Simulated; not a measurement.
SbAsBr (slab)

Input file:

```
crystal:
  lattice:
    - [3.8235949787, 0.0, 0.0]
    - [-1.9117974893, 3.3113303854, 0.0]
    - [0.0, 0.0, 18.5195066087]
  atoms:
    - { symbol: Sb, position: [0.3333333333, 0.6666666667, 0.2159884755] }
    - { symbol: As, position: [0.6666666667, 0.3333333333, 0.2980374545] }
    - { symbol: Br, position: [0.6666666667, 0.8333333333, 0.4168311161], spin: 1.0 }
basis:
  ecutwfc: 420
kpoints:
  mp_grid: { grid: [9, 9, 1] }
hamiltonian:
  xc: pbe
  dispersion: d3bj
scf:
  occupations: { method: gaussian, width: 0.05 }
output:
  forces: true
  eigenvalues: true
  populations: true
  write_density: true
  write_potential: true
  elf: true
  volumetric_format: npy
magnetization:
  spin_polarized: true
efield:
  axis: 3
  dipole_correction: true
  ramp_width: 0.04
```

Command:

```sh
dft run input.yaml --threads 1 --pin off --max-ram 3072MiB --backend cpu --events-out ev --progress --plain --runs-dir out
```

Not relaxed (largest force 0.7 eV/Å); the program warned that a starting moment wasn't kept; spin-polarised, but the moments vanished.

Computed with DFT PBE+D3(BJ), scalar-relativistic, plane waves, PAW.

**What will maps of the valence pseudo-density and electron localisation function show?**

As–Br (2.91 Å): the density is about 0.24 e/Å³ at the midpoint; the ELF is about 0.40 at the midpoint.

**Metal or insulator at this level of theory?**

It is metallic or semimetallic at this level of theory: no gap opens.

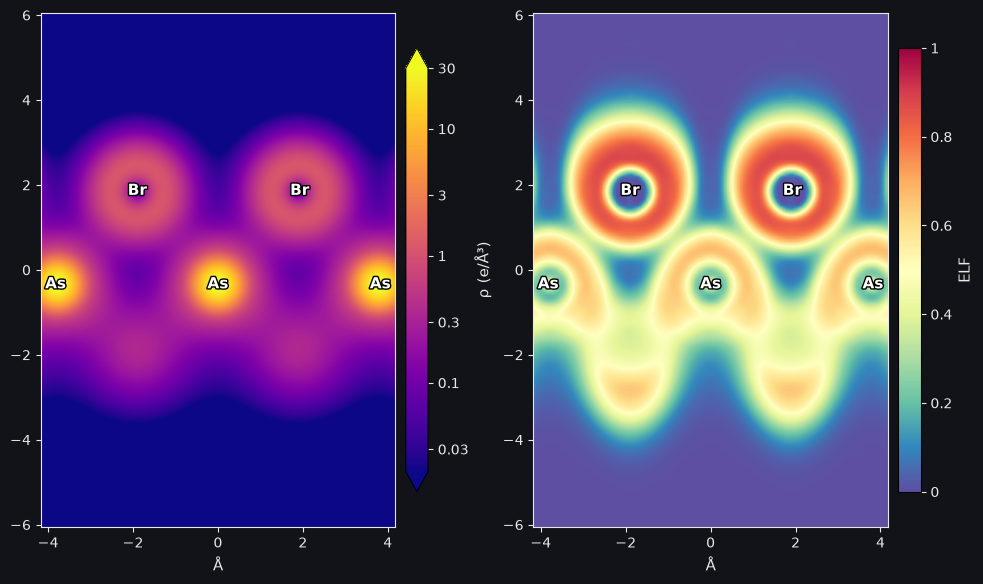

Computed valence pseudo-density and electron localisation function on the (100) plane of the calculation cell, a cut from vacuum to vacuum, in this order. 

The density is the valence pseudo-density of a PAW calculation; it isn't the true density close to the nuclei.

The PBE+D3(BJ) single point behind this (3 atoms in its input) took 99 s on one thread of Arm Neoverse N1, with a peak memory of 0.55 GiB. The host was shared, and the program was a development build.
